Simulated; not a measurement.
**Energy of TiAl along a strain of the cell**

System: TiAl (P4/mmm, 2 atoms in the cell).
Method: DFT PBE, scalar-relativistic, plane waves, PAW, PAW set soft_1, no spin polarisation.

The 6 runs differ only in the geometry, by a strain of the cell at fixed fractional positions. Against run 3, the strain is εzz = η. The structure derives from an entry of the Crystallography Open Database.

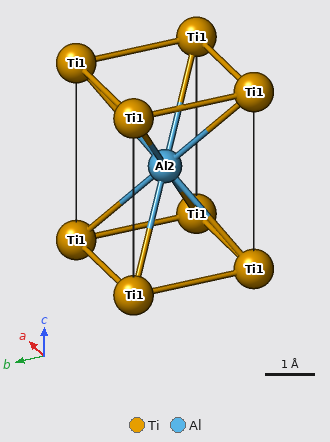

Figure 1. The structure of run 3 (ball-and-stick view of the cell of the calculation, seen at an oblique angle; atoms are numbered from 1 in the order of the input).

## Input of run 3
```yaml
crystal:
  lattice:
    - [2.7277, 0.0, 0.0]
    - [0.0, 2.7277, 0.0]
    - [0.0, 0.0, 4.0766621396]
  atoms:
    - { symbol: Ti, position: [0.0, 0.0, 0.0] }
    - { symbol: Al, position: [0.5, 0.5, 0.5] }
basis:
  ecutwfc: 520.0
kpoints:
  mp_grid: { grid: [16, 16, 12] }
hamiltonian:
  xc: pbe
  pseudopotentials: { kind: paw, paw: { folder: soft_1 } }
scf:
  occupations: { method: gaussian, width: 0.15 }
output:
  forces: true
  stress: true
  eigenvalues: true
```

Command:
```bash
dft run input.yaml --threads 1 --pin off --max-ram 2048MiB --backend cpu --events-out ev --progress --plain --runs-dir out
```

Lattice vectors (Å) and fractional positions of run 3:
```
   2.727700    0.000000    0.000000
   0.000000    2.727700    0.000000
   0.000000    0.000000    4.076662
Ti  0.000000  0.000000  0.000000
Al  0.500000  0.500000  0.500000
```

Run 5 differs from it as follows:
```diff
-    - [0.0, 0.0, 4.0766621396]
+    - [0.0, 0.0, 4.4028]
```

## Results, with one run withheld

| run | strain parameter η (%) | free energy per atom, from the lowest run given (meV) | pressure (GPa) |
| --- | --- | --- | --- |
| 1 | −11.9991 | 240.90 | 31.92 |
| 2 | −3.9999 | 49.98 | 15.24 |
| 3 | 0.0000 | 8.83 | 8.79 |
| 4 | 3.9993 | 0.00 | 3.47 |
| 5 | 8.0001 | ? | ? |
| 6 | 12.0009 | 58.01 | −4.25 |

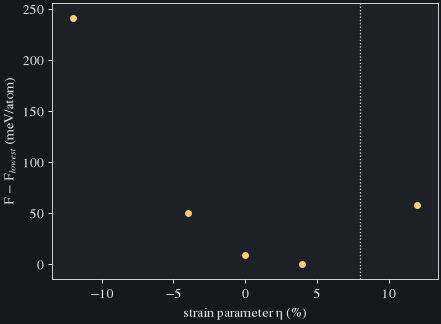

Figure 2. Free energy per atom of the runs given; the dotted line marks run 5.

What should run 5 give?

A cubic polynomial in the coordinate, fitted to the 5 runs given, misses them by at most 0.37 meV per atom. With x = η − 0.0002, it reads F = 9.1957 − 6.0754 x + 0.97423 x² − 0.010739 x³ (meV per atom). At run 5 it gives 17.44 meV per atom, and the run itself gives 18.09. The fit has its minimum at η = 3.2981 %. So low a polynomial doesn't follow these energies more closely.

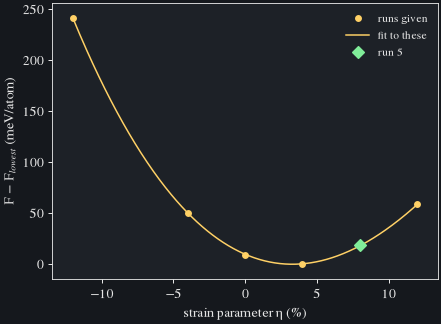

Figure 3. The fit and the withheld run.

## Output, shortened to warnings, some set-up lines, iterations and results (run 5)
```
Basis set: ecut = 520 eV, 865 PW (Γ), exchange–correlation on 48×48×72 points (8 copies of the dense FFT grid, shifted against one another)
Symmetry: 16 space group operations
k-points: 315 of 3072
Initial density: superposition of atomic densities (chi_scale 0.1, normalization cell, long waves kept (reshape's long-wave potential 0.00 eV rms))
[...]
SCF iter   1: F=—  HF=-3038.144889 eV  |F-HF|=—  |Δ(HF+E_count)|=         —  Δρ=4.04e-2  dr2=6.36e-1  ethr=3.10e-3  ⟨swp⟩=4.8  Hψ=18731  notcnv=0
SCF iter   2: F=—  HF=-3038.012012 eV  |F-HF|=—  |Δ(HF+E_count)|=   1.33e-1  Δρ=2.21e-2  dr2=3.01e-1  ethr=3.10e-3  ⟨swp⟩=2.0  Hψ=7585  notcnv=0  defer=29
SCF iter   3: F=—  HF=-3037.919172 eV  |F-HF|=—  |Δ(HF+E_count)|=   9.28e-2  Δρ=5.50e-3  dr2=2.67e-2  ethr=2.01e-3  ⟨swp⟩=2.0  Hψ=6257  notcnv=0  defer=29
SCF iter   4: F=—  HF=-3037.912750 eV  |F-HF|=—  |Δ(HF+E_count)|=   6.42e-3  Δρ=1.30e-3  dr2=5.19e-4  ethr=1.78e-4  ⟨swp⟩=1.9  Hψ=6756  notcnv=0  defer=23
SCF iter   5: F=—  HF=-3037.912630 eV  |F-HF|=—  |Δ(HF+E_count)|=   1.20e-4  Δρ=1.82e-4  dr2=6.81e-6  ethr=3.46e-6  ⟨swp⟩=2.4  Hψ=4887  notcnv=0  defer=23
SCF iter   6: F=—  HF=-3037.912637 eV  |F-HF|=—  |Δ(HF+E_count)|=   7.66e-6  Δρ=2.97e-5  dr2=2.22e-7  ethr=4.54e-8  ⟨swp⟩=2.7  Hψ=5946  notcnv=0  defer=23
SCF iter   7: F=-3037.912637 eV  HF=-3037.912637 eV  |F-HF|=7.37e-11  |Δ(HF+E_count)|=   3.46e-8  Δρ=2.59e-6  dr2=8.95e-10  ethr=6.67e-10  ⟨swp⟩=5.2  Hψ=16148  notcnv=0
SCF 1 converged in 7 iterations: F = -3037.912637 eV  dr2 = 8.95e-10
SCF converged after 7 iterations
Free energy (F): -3037.912637 eV
Harris-Foulkes:  -3037.912637 eV  (|F-HF|=7.37e-11)
Internal energy: -3037.889820 eV  (E = F + TS)
E sigma→0 (E₀):  -3037.901228 eV
Entropy (-TS):   -0.022818 eV (-11.409 meV/atom)
Fermi energy:    10.843572 eV
--- Per-component energies (eV) ---
  E_band       = -166.531066
  E_kinetic    = 304.452222
  E_local      = -1182.238475  (includes V_loc(G=0)·N_el)
  E_nonlocal   = 71.500357
  E_hartree    = 496.314459
  E_xc         = -154.179728
  E_vxc        = -175.075386  (∫ρ·V_xc dr)
  E_paw        = -1512.056059  (= ΣΔE_a)
  E_vpaw       = -177.798497  (= ΣTr[D̂ρ^β])
  E_aug_tail   = -0.000024  (compensation charges beyond the density's cutoff)
  E_ewald      = -1061.682572
  E_smearing   = -0.022818  (= −TS)
  E_closure    = -0.000000  (closes the sum)
  Σ components = -3037.912637   (vs F -3037.912637, Δ=0.00e0)
--- Forces (eV/Å), atoms counted from 1 ---
  atom   1  Ti    -0.00000000    -0.00000000     0.00000000
  atom   2  Al     0.00000000    -0.00000000     0.00000000
  max |Σ_I F_I| component: 7.40e-32 eV/Å
--- Stress (GPa, compression-positive) ---
        2.668348       0.000000       0.000000
        0.000000       2.668348       0.000000
        0.000000       0.000000      -7.819723
  P = ⅓ Tr σ = -0.8277 GPa (-8.277 kbar)
```

Run times: 6 timed runs behind this (PBE single point; inputs of 2 atoms) took 7.8 to 9.5 s of wall time each (median 8.5 s), on one thread of Arm Neoverse V1. The hosts were shared, so the times are rough. The program was a development build.
